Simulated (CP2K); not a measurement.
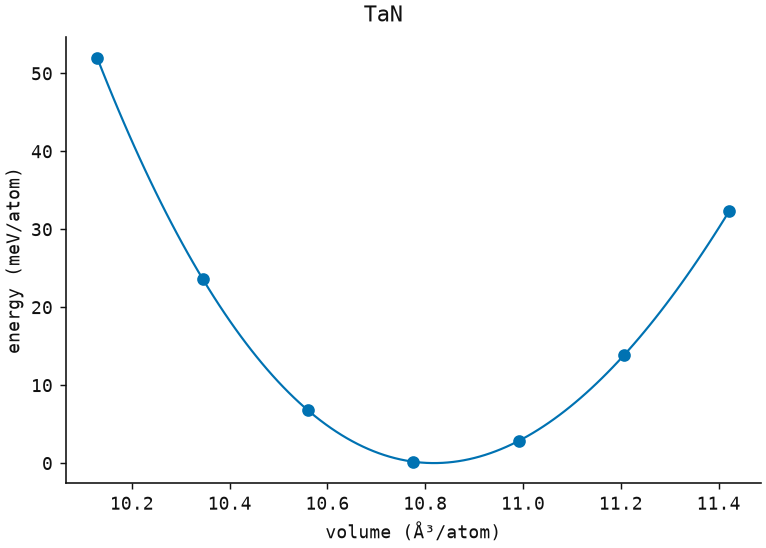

Plotted: energy against volume for TaN, space group P-6m2 (No. 187).

Structure:
```
Ta N
1.0
     2.93800    0.00000    0.00000
    -1.46900    2.54438    0.00000
     0.00000    0.00000    2.88300
Ta N
1 1
Direct
  0.00000 0.00000 0.50000
  0.66667 0.33333 0.00000
```

How it was computed, with CP2K 2026.2: DFT in Gaussian orbitals with a plane-wave density, no spin polarisation; energies at scaled volumes of the given cell, shape and fractions fixed, counted from the fit's minimum, third-order Birch-Murnaghan fit. Level: PBE.

- k mesh: 10×10×9
- occupations: Fermi–Dirac
- smearing width: 0.05 eV
- potentials: GTH PBE with UZH TZVP basis
- density cutoff: 6123 eV
- program settings: ngrids 5, basis sets Ta TZVP-MOLOPT-PBE-GTH-q13, basis sets N TZVP-MOLOPT-PBE-GTH-q5, cutoff ry 450 Ry, rel cutoff ry 60 Ry

From this curve and the settings, what does the calculation give for the pressure at the same points?

The pressure falls from 25.62 GPa at volume 10.13 Å³/atom to −16.36 GPa at 11.42 Å³/atom, and changes sign near 10.82 Å³/atom.

| volume (Å³/atom) | pressure (GPa) |
| --- | --- |
| 10.13 | 25.62 |
| 10.34 | 16.66 |
| 10.56 | 8.60 |
| 10.78 | 1.34 |
| 10.99 | −5.19 |
| 11.21 | −11.07 |
| 11.42 | −16.36 |

Note: shape and atomic fractions are frozen while scaling, which makes layered, chain and framework solids too stiff.

Time and hardware: the PBE equation of state behind this (2 atoms in its input) needed 18 min (wall time) on one thread of Intel Xeon Platinum 8488C (Sapphire Rapids). The host was shared, so the time is rough.
